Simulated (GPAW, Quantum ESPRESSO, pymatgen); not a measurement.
**Silicon: a ladder of relaxations against experiment**

A determination of Silicon (doi:10.1107/S0021889875010965, 1975; from the Crystallography Open Database) has the symmetry Fd-3m by its coordinates and, in the standard setting, a = 5.4309 Å, at 298.15 K. Of 3 other database entries left by a screen for date, conditions and known doubts (one for each paper, copies merged, outliers from papers on other subjects dropped), 3 agree within 0.3 % on the edges; their volumes differ by -0.2 to 0.0 %. An edge of 5.4313 Å at 300 K is reported in pmc:8086158. The database also has entries of this formula in Cmce, P6_3/mmc and Ia-3, which weren't examined. The calculations give a static lattice, without the thermal and zero-point expansion that the measured cell holds, so a cell somewhat smaller than measured can be the better one. How near does each level of theory come, and at what cost?

Calculated with Quantum ESPRESSO 7.5; plane-wave DFT, scalar-relativistic, without spin-orbit coupling; levels PBE, PBEsol, LDA, rVV10, rev-vdW-DF2 and PBE-D3(BJ), program as each step says.

## Step 1: Set-up

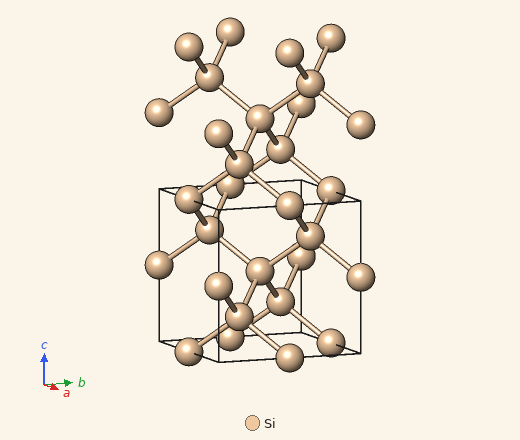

Start, viewed slightly off an axis; silicon light orange. 1×1×2 cells are drawn. This picture shows the conventional cell, with its axes. Some periodic images of atoms are drawn too.

Coordinates:

```cif
data_structure
_symmetry_space_group_name_H-M 'Fd-3m:1'
_symmetry_Int_Tables_number 227
_cell_length_a 5.4309
_cell_length_b 5.4309
_cell_length_c 5.4309
_cell_angle_alpha 90.000
_cell_angle_beta 90.000
_cell_angle_gamma 90.000
_cell_volume 160.19
loop_
_atom_site_label
_atom_site_type_symbol
_atom_site_symmetry_multiplicity
_atom_site_Wyckoff_symbol
_atom_site_fract_x
_atom_site_fract_y
_atom_site_fract_z
_atom_site_occupancy
Si1 Si 8 b 0.00000 0.00000 0.50000 1
```

## Step 2: PBE, the base run (Quantum ESPRESSO, GBRV 1.5 ultrasoft)

The work starts with PBE at the base settings of this series. The cutoff is 544 eV.

pw.in

```
&control
  calculation = 'vc-relax'
  pseudo_dir = './'
  outdir = './tmp'
  disk_io = 'none'
  tstress = .true.
  tprnfor = .true.
  forc_conv_thr = 3.89e-04
  etot_conv_thr = 1.0e-4
  nstep = 60
/
&system
  ibrav = 0
  nat = 2
  ntyp = 1
  ecutwfc = 40
  ecutrho = 240
  occupations = 'smearing'
  smearing = 'fd'
  degauss = 0.00367
/
&electrons
  conv_thr = 1.0e-08
  mixing_beta = 0.4
  electron_maxstep = 120
/
&ions
/
&cell
  press_conv_thr = 0.15
/
ATOMIC_SPECIES
  Si 28.085 si_pbe_v1.uspp.F.UPF
CELL_PARAMETERS angstrom
  0.00000000 2.71547050 2.71547050
  2.71547050 0.00000000 2.71547050
  2.71547050 2.71547050 0.00000000
ATOMIC_POSITIONS crystal
  Si 0.00000000 0.00000000 0.00000000
  Si 0.25000000 0.25000000 0.25000000
K_POINTS automatic
  11 11 11 0 0 0
```

Run with:

```console
> OMP_NUM_THREADS=1 mpirun -n 4 pw.x -nk 4 -in pw.in > pw.x.log
```

Output:

```text
Program PWSCF v.7.5 starts

     This program is part of the open-source Quantum ESPRESSO suite
     for quantum simulation of materials; please cite
         "P. Giannozzi et al., J. Phys.:Condens. Matter 21 395502 (2009);
         "P. Giannozzi et al., J. Phys.:Condens. Matter 29 465901 (2017);
         "P. Giannozzi et al., J. Chem. Phys. 152 154105 (2020);
          URL
     in publications or presentations arising from this work. More details at

     Parallel version (MPI & OpenMP), running on       4 processor cores
     Number of MPI processes:                 4
     Threads/MPI process:                     1

     MPI processes distributed on     1 nodes
     546111 MiB available memory on the printing compute node when the environment starts

     Current dimensions of program PWSCF are:
     Max number of different atomic species (ntypx) = 10
     Max number of k-points (npk) =  40000
     Max angular momentum in pseudopotentials (lmaxx) =  4
     Message from routine setup:
     using ibrav=0 with symmetry is DISCOURAGED, use correct ibrav instead

     K-points division:     npool     =       4
     Subspace diagonalization in iterative solution of the eigenvalue problem:
     a serial algorithm will be used

     G-vector sticks info
     --------------------
     sticks:   dense  smooth     PW     G-vecs:    dense   smooth      PW
     Sum         859     583    187                16889     9257    1639

     Using Slab Decomposition

     bravais-lattice index     =            0
     lattice parameter (alat)  =       7.2570  a.u.
     unit-cell volume          =     270.2476 (a.u.)^3
     number of atoms/cell      =            2
     number of atomic types    =            1
     number of electrons       =         8.00
     number of Kohn-Sham states=            8
     kinetic-energy cutoff     =      40.0000  Ry
     charge density cutoff     =     240.0000  Ry
     scf convergence threshold =      1.0E-08
     mixing beta               =       0.4000
     number of iterations used =            8  plain     mixing
     energy convergence thresh.=      1.0E-04
     force convergence thresh. =      3.9E-04
     press convergence thresh. =      1.5E-01
     Exchange-correlation= SLA  PW   PBE  PBE
                           (   1   4   3   4   0   0   0)
     nstep                     =           60

     celldm(1)=   7.257031  celldm(2)=   0.000000  celldm(3)=   0.000000
     celldm(4)=   0.000000  celldm(5)=   0.000000  celldm(6)=   0.000000

     crystal axes: (cart. coord. in units of alat)
               a(1) = (   0.000000   0.707107   0.707107 )
               a(2) = (   0.707107   0.000000   0.707107 )
               a(3) = (   0.707107   0.707107   0.000000 )

     reciprocal axes: (cart. coord. in units 2 pi/alat)
               b(1) = ( -0.707107  0.707107  0.707107 )
               b(2) = (  0.707107 -0.707107  0.707107 )
               b(3) = (  0.707107  0.707107 -0.707107 )

     PseudoPot. # 1 for Si read from file:
     ./si_pbe_v1.uspp.F.UPF
     Pseudo is Ultrasoft + core correction, Zval =  4.0
     Generated by new atomic code, or converted to UPF format
     Using radial grid of  899 points,  6 beta functions with:
                l(1) =   0
                l(2) =   0
                l(3) =   1
                l(4) =   1
                l(5) =   2
                l(6) =   2
     Q(r) pseudized with  8 coefficients,  rinner =    0.900   0.900   0.900
                                                       0.900   0.900

     atomic species   valence    mass     pseudopotential
     Si                4.00    28.08500     Si( 1.00)

     48 Sym. Ops., with inversion, found (24 have fractional translation)

   Cartesian axes

     site n.     atom                  positions (alat units)
         1        Si     tau(   1) = (   0.0000000   0.0000000   0.0000000  )
         2        Si     tau(   2) = (   0.3535534   0.3535534   0.3535534  )

     number of k points=    56  Fermi-Dirac smearing, width (Ry)=  0.0037
     [... k-point list left out ...]

     Dense  grid:    16889 G-vectors     FFT dimensions: (  36,  36,  36)

     Smooth grid:     9257 G-vectors     FFT dimensions: (  32,  32,  32)

     Estimated max dynamical RAM per process >      28.45 MB

     Estimated total dynamical RAM >     101.43 MB

     Initial potential from superposition of free atoms

     starting charge       7.9987, renormalised to       8.0000
     Starting wfcs are    8 randomized atomic wfcs

     total cpu time spent up to now is        0.4 secs

     per-process dynamical memory:    18.8 Mb

     Self-consistent Calculation

     iteration #  1     ecut=    40.00 Ry     beta= 0.40
     Davidson diagonalization with overlap
     ethr =  1.00E-02,  avg # of iterations =  4.1

     Threshold (ethr) on eigenvalues was too large:
     Diagonalizing with lowered threshold

     Davidson diagonalization with overlap
     ethr =  6.71E-04,  avg # of iterations =  1.4

     total cpu time spent up to now is        0.8 secs

     total energy              =     -19.19453418 Ry
     estimated scf accuracy    <       0.05612836 Ry

     iteration #  2     ecut=    40.00 Ry     beta= 0.40
     Davidson diagonalization with overlap
[...]
G-vector sticks info
     --------------------
     sticks:   dense  smooth     PW     G-vecs:    dense   smooth      PW
     Sum         877     583    187                17261     9409    1687

     Using Slab Decomposition

     bravais-lattice index     =            0
     lattice parameter (alat)  =       7.2570  a.u.
     unit-cell volume          =     275.7692 (a.u.)^3
     number of atoms/cell      =            2
     number of atomic types    =            1
     number of electrons       =         8.00
     number of Kohn-Sham states=            8
     kinetic-energy cutoff     =      40.0000  Ry
     charge density cutoff     =     240.0000  Ry
     scf convergence threshold =      1.0E-10
     mixing beta               =       0.4000
     number of iterations used =            8  plain     mixing
     press convergence thresh. =      1.5E-01
     Exchange-correlation= SLA  PW   PBE  PBE
                           (   1   4   3   4   0   0   0)

     celldm(1)=   7.257031  celldm(2)=   0.000000  celldm(3)=   0.000000
     celldm(4)=   0.000000  celldm(5)=   0.000000  celldm(6)=   0.000000

     crystal axes: (cart. coord. in units of alat)
               a(1) = (  -0.000000   0.711890   0.711890 )
               a(2) = (   0.711890  -0.000000   0.711890 )
               a(3) = (   0.711890   0.711890  -0.000000 )

     reciprocal axes: (cart. coord. in units 2 pi/alat)
               b(1) = ( -0.702356  0.702356  0.702356 )
               b(2) = (  0.702356 -0.702356  0.702356 )
               b(3) = (  0.702356  0.702356 -0.702356 )

     PseudoPot. # 1 for Si read from file:
     ./si_pbe_v1.uspp.F.UPF
     Pseudo is Ultrasoft + core correction, Zval =  4.0
     Generated by new atomic code, or converted to UPF format
     Using radial grid of  899 points,  6 beta functions with:
                l(1) =   0
                l(2) =   0
                l(3) =   1
                l(4) =   1
                l(5) =   2
                l(6) =   2
     Q(r) pseudized with  8 coefficients,  rinner =    0.900   0.900   0.900
                                                       0.900   0.900

     atomic species   valence    mass     pseudopotential
     Si                4.00    28.08500     Si( 1.00)

     48 Sym. Ops., with inversion, found (24 have fractional translation)

   Cartesian axes

     site n.     atom                  positions (alat units)
         1        Si     tau(   1) = (   0.0000000  -0.0000000  -0.0000000  )
         2        Si     tau(   2) = (   0.3559451   0.3559451   0.3559451  )

     number of k points=    56  Fermi-Dirac smearing, width (Ry)=  0.0037
     [... k-point list left out ...]

     Dense  grid:    17261 G-vectors     FFT dimensions: (  40,  40,  40)

     Smooth grid:     9409 G-vectors     FFT dimensions: (  32,  32,  32)

     Estimated max dynamical RAM per process >      30.27 MB

     Estimated total dynamical RAM >     108.42 MB

     Initial potential from superposition of free atoms

     starting charge       7.9987, renormalised to       8.0000
     Starting wfcs are    8 randomized atomic wfcs

[...]
per-process dynamical memory:    31.8 Mb

     Self-consistent Calculation

[...]
total energy              =     -19.19342431 Ry
[...]
iteration #  4     ecut=    40.00 Ry     beta= 0.40
     Davidson diagonalization with overlap
     ethr =  2.71E-06,  avg # of iterations =  2.3

     total cpu time spent up to now is        6.5 secs

     total energy              =     -19.19345278 Ry
     estimated scf accuracy    <       0.00000104 Ry

     iteration #  5     ecut=    40.00 Ry     beta= 0.40
     Davidson diagonalization with overlap
     ethr =  1.30E-08,  avg # of iterations =  2.8

     total cpu time spent up to now is        6.7 secs

     total energy              =     -19.19345364 Ry
     estimated scf accuracy    <       0.00000016 Ry

     iteration #  6     ecut=    40.00 Ry     beta= 0.40
     Davidson diagonalization with overlap
     ethr =  2.04E-09,  avg # of iterations =  2.0

     total cpu time spent up to now is        6.9 secs

     total energy              =     -19.19345367 Ry
     estimated scf accuracy    <          9.3E-09 Ry

     iteration #  7     ecut=    40.00 Ry     beta= 0.40
     Davidson diagonalization with overlap
     ethr =  1.17E-10,  avg # of iterations =  2.6

     total cpu time spent up to now is        7.1 secs

     total energy              =     -19.19345368 Ry
     estimated scf accuracy    <          1.5E-09 Ry

     iteration #  8     ecut=    40.00 Ry     beta= 0.40
     Davidson diagonalization with overlap
     ethr =  1.85E-11,  avg # of iterations =  2.2

     total cpu time spent up to now is        7.3 secs

     End of self-consistent calculation
     [... eigenvalues left out ...]
     the Fermi energy is     6.2819 ev

!    total energy              =     -19.19345368 Ry
     estimated scf accuracy    <          2.3E-11 Ry
     smearing contrib. (-TS)   =      -0.00000093 Ry
     internal energy E=F+TS    =     -19.19345275 Ry

     The total energy is F=E-TS. E is the sum of the following terms:
     one-electron contribution =       4.95286048 Ry
     hartree contribution      =       1.13374139 Ry
     xc contribution           =      -8.59687868 Ry
     ewald contribution        =     -16.68317594 Ry

     convergence has been achieved in   8 iterations

     Forces acting on atoms (cartesian axes, Ry/au):

     atom    1 type  1   force =     0.00000000    0.00000000    0.00000000
     atom    2 type  1   force =    -0.00000000    0.00000000   -0.00000000

     Total force =     0.000000     Total SCF correction =     0.000000

     Computing stress (Cartesian axis) and pressure

          total   stress  (Ry/bohr**3)                   (kbar)     P=        0.01
   0.00000005   0.00000000   0.00000000            0.01        0.00        0.00
   0.00000000   0.00000005   0.00000000            0.00        0.01        0.00
   0.00000000   0.00000000   0.00000005            0.00        0.00        0.01

     Message from routine punch:
     Nothing written, as per user request (disk_io='none')

     [... timings left out ...]
=------------------------------------------------------------------------------=
   JOB DONE.
=------------------------------------------------------------------------------=
```

It took 8.1 s on 4 MPI ranks of Arm Neoverse V2, shared host; peak memory 0.27 GiB.

Relaxation path:

```tsv
step	energy less that of the first step (eV)	largest force (eV/Å)	volume (Å³)
1	0.0000	0.0000	40.05
2	-0.0034	0.0000	40.43
3	-0.0047	0.0000	40.85
4	-0.0047	0.0000	40.86
5	-0.0047	0.0000	40.86
```

```tsv
conventional cell, symmetrised	before	after	change
a (Å)	5.431	5.468	+0.7 %
b (Å)	5.431	5.468	+0.7 %
c (Å)	5.431	5.468	+0.7 %
volume (Å³/atom)	20.02	20.43	+2.0 %
```

Final coordinates:

```
Si
1.0
     0.00000    2.73384    2.73384
     2.73384    0.00000    2.73384
     2.73384    2.73384    0.00000
Si
2
Direct
  0.00000 0.00000 0.00000
  0.25000 0.25000 0.25000
```

Quantum ESPRESSO ends a cell relaxation with one calculation on a basis chosen anew, whose energy isn't comparable with those of the walk. The program keeps the symmetry of the start, so no distortion to lower symmetry was tested.

Conventional cell: a = 5.4677 Å (+0.68 %); volume 20.432 Å³ an atom.

PBE: volume error +2.0 %.

## Step 3: PBEsol

PBEsol was built with lattice constants of solids in mind.

Edit pw.in of step 2 so:

```diff
@@ -32,3 +32,3 @@
 ATOMIC_SPECIES
-  Si 28.085 si_pbe_v1.uspp.F.UPF
+  Si 28.085 si_pbesol_v1.uspp.F.UPF
 CELL_PARAMETERS angstrom
```

Output:

```text
[banner, memory and clock lines left out]
Program PWSCF v.7.5 starts

          URL

     Message from routine setup:
     using ibrav=0 with symmetry is DISCOURAGED, use correct ibrav instead

     G-vector sticks info

     bravais-lattice index     =            0
     lattice parameter (alat)  =       7.2570  a.u.
     unit-cell volume          =     270.2476 (a.u.)^3
     number of atoms/cell      =            2
[...]
Total force =     0.000000     Total SCF correction =     0.000000

     Computing stress (Cartesian axis) and pressure

          total   stress  (Ry/bohr**3)                   (kbar)     P=        0.05
[...]
0.00000000   0.00000035   0.00000000            0.00        0.05        0.00
   0.00000000   0.00000000   0.00000035            0.00        0.00        0.05

     Message from routine punch:
     Nothing written, as per user request (disk_io='none')

     [... timings left out ...]
[key lines of the parts left out:]
!    total energy              =     -19.11998089 Ry
the Fermi energy is     6.3658 ev
convergence has been achieved in   8 iterations
```

The job ended after 6.3 s (4 MPI ranks; peak memory 0.27 GiB).

Conventional cell: a = 5.4320 Å (+0.02 %); volume 20.035 Å³ an atom.

PBEsol: volume error +0.1 %, against +2.0 % for PBE; the edges move by 0.65 % at most.

## Step 4: LDA

The local density approximation comes next; it usually gives cells that are too small.

Edit pw.in of step 3 so:

```diff
@@ -32,3 +32,3 @@
 ATOMIC_SPECIES
-  Si 28.085 si_pbesol_v1.uspp.F.UPF
+  Si 28.085 si_lda_v1.uspp.F.UPF
 CELL_PARAMETERS angstrom
```

Output:

```text
[banner, memory and clock lines left out]
Program PWSCF v.7.5 starts

          URL

     Message from routine setup:
     using ibrav=0 with symmetry is DISCOURAGED, use correct ibrav instead

     G-vector sticks info

     bravais-lattice index     =            0
     lattice parameter (alat)  =       7.2570  a.u.
     unit-cell volume          =     270.2476 (a.u.)^3
     number of atoms/cell      =            2
[...]
Total force =     0.000000     Total SCF correction =     0.000000

     Computing stress (Cartesian axis) and pressure

          total   stress  (Ry/bohr**3)                   (kbar)     P=       -0.01
[...]
-0.00000000  -0.00000007  -0.00000000           -0.00       -0.01       -0.00
  -0.00000000  -0.00000000  -0.00000007           -0.00       -0.00       -0.01

     Message from routine punch:
     Nothing written, as per user request (disk_io='none')

     [... timings left out ...]
[key lines of the parts left out:]
!    total energy              =     -19.26061341 Ry
the Fermi energy is     6.3994 ev
convergence has been achieved in   8 iterations
```

Run time: 7.5 s. Hardware: 4 MPI ranks; peak memory 0.26 GiB; 30 s of CPU time.

Conventional cell: a = 5.4003 Å (-0.56 %); volume 19.686 Å³ an atom.

LDA: volume error -1.7 %, against +2.0 % for PBE; the edges move by 1.23 % at most.

## Step 5: rVV10

rVV10 joins a stiff exchange to a nonlocal correlation term; it runs on the PBE potentials.

Edit pw.in of step 4 so:

```diff
@@ -20,2 +20,3 @@
   degauss = 0.00367
+  input_dft = 'rvv10'
 /
@@ -32,3 +33,3 @@
 ATOMIC_SPECIES
-  Si 28.085 si_lda_v1.uspp.F.UPF
+  Si 28.085 si_pbe_v1.uspp.F.UPF
 CELL_PARAMETERS angstrom
```

Output:

```text
[banner, memory and clock lines left out]
Program PWSCF v.7.5 starts

          URL

     IMPORTANT: XC functional enforced from input :
     Exchange-correlation= RVV10
                           (   1   4  13   4  26   0   0)
     Any further DFT definition will be discarded
     Please, verify this is what you really want

     Message from routine setup:
     using ibrav=0 with symmetry is DISCOURAGED, use correct ibrav instead

     G-vector sticks info
[...]
Total force =     0.000000     Total SCF correction =     0.000000

     Computing stress (Cartesian axis) and pressure

          total   stress  (Ry/bohr**3)                   (kbar)     P=        0.02
[...]
0.00000000   0.00000015   0.00000000            0.00        0.02        0.00
   0.00000000   0.00000000   0.00000015            0.00        0.00        0.02

     Message from routine punch:
     Nothing written, as per user request (disk_io='none')

     [... timings left out ...]
[key lines of the parts left out:]
!    total energy              =     -19.27402132 Ry
the Fermi energy is     6.2131 ev
convergence has been achieved in   8 iterations
```

It took 14 s on 4 MPI ranks; peak memory 0.36 GiB.

Conventional cell: a = 5.4966 Å (+1.21 %); volume 20.758 Å³ an atom.

rVV10: volume error +3.7 %, against +2.0 % for PBE; the edges move by 0.53 % at most.

(Continued in part 2 of 2.)

[Logs are printed without paths, hosts, clocks, repeated set-up lines and the standing remarks that a program may print on its own settings, such as how far it seeks lower states.]

[Hosts, paths, dates, database ids (printed as entryN), source tags and the programs' standing remarks are cut or masked in the printed files.]

[Quantum ESPRESSO's closing line is left out.]
